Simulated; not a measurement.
# InP: n-type power factor against doping

InP in the cubic space group F4̄3m, with a = 5.861 Å, at 600 K. Bands from the unnamed code (r²SCAN, 14 × 14 × 14 k-points) were interpolated to a fine mesh. The curves assume rigid bands and one relaxation time τ for all carriers. The cell is the measured one.

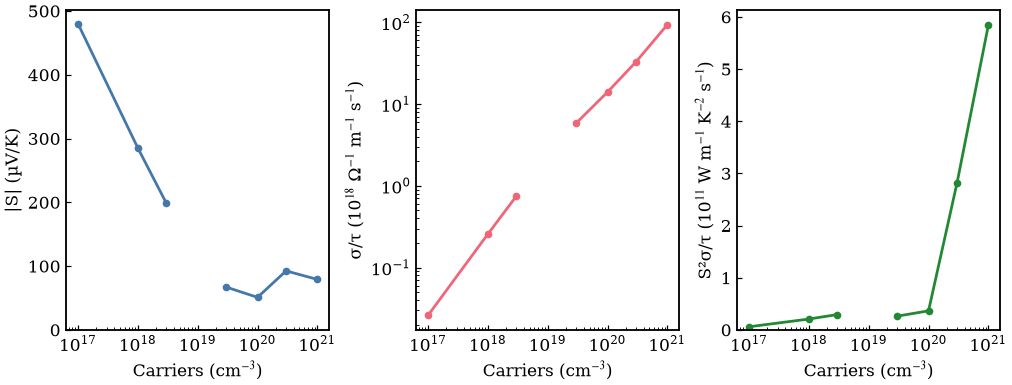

Here S²σ/τ still rises at 10²¹ cm⁻³, the heaviest doping shown, where |S| is 79 µV/K. To turn this into a power factor one needs τ, which these bands don't give: with τ = 10 fs it would be 58 µW cm⁻¹ K⁻². Dopants may not dissolve in such amounts. Points that the mesh of k-points doesn't resolve are missing. The runs have no spin–orbit coupling.

Unless a measurement is named, the values are calculated.

Wall times in the study that this comes from, which may hold more runs than are used here (unnamed code, r2SCAN, InP, 2 atoms, k-mesh 8×8×8, cutoff 500 eV), all on 4 threads of Arm Neoverse V2, shared host:

| run | dense mesh | wall time |
| --- | --- | --- |
| SCF | – | 1.8 s |
| SCF, dense-mesh levels and bands, from a saved state | 14×14×14 | 4.6 s |
| SCF and states at listed k-points, from a saved state | – | 6.3 s |
